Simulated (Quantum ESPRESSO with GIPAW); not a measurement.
# Chemical-shift anisotropy of ¹⁵N in YbCN₃H₃

YbCN₃H₃ in the hexagonal space group P6₃/m. The magnetic shielding tensors come from a GIPAW calculation (PBEsol, Quantum ESPRESSO), after the atoms had been relaxed in the given cell. The plot shows what the N site would give in a powder that doesn't spin, from the shielding tensor alone; couplings to other nuclei are left out, and 2.6 ppm of broadening is added. No reference line is used, so all values count from the isotropic shift.

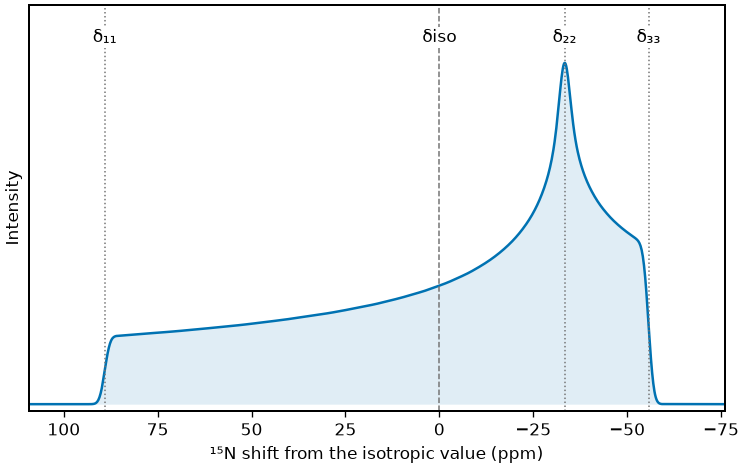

Each N atom has one C and one H at 1.03 to 1.36 Å. The pattern begins at δ₁₁ = 89.1 ppm, peaks at δ₂₂ = −33.4 ppm and ends at δ₃₃ = −55.7 ppm: the shifts with the field along each of the tensor's own axes. The span is 144.8 ppm and the skew −0.69. Fast spinning at the magic angle would gather all this into one line at zero, the mean of the three.

Measured cost of this study's runs, whether or not they are used above (PBEsol, YbH3CN3, 16 atoms, k-mesh 3×3×2, cutoff 55 Ry), all on 4 MPI ranks of Arm Neoverse V1, shared host:

| program | run | wall time |
| --- | --- | --- |
| Quantum ESPRESSO | SCF | 29 s |
| Quantum ESPRESSO's gipaw.x | NMR shieldings | 2.9 min |

Each time is that of one step. Some steps read the files of earlier runs, which need not all be listed here.

[This study's Quantum ESPRESSO runs used a patched development version (8.0dev).]
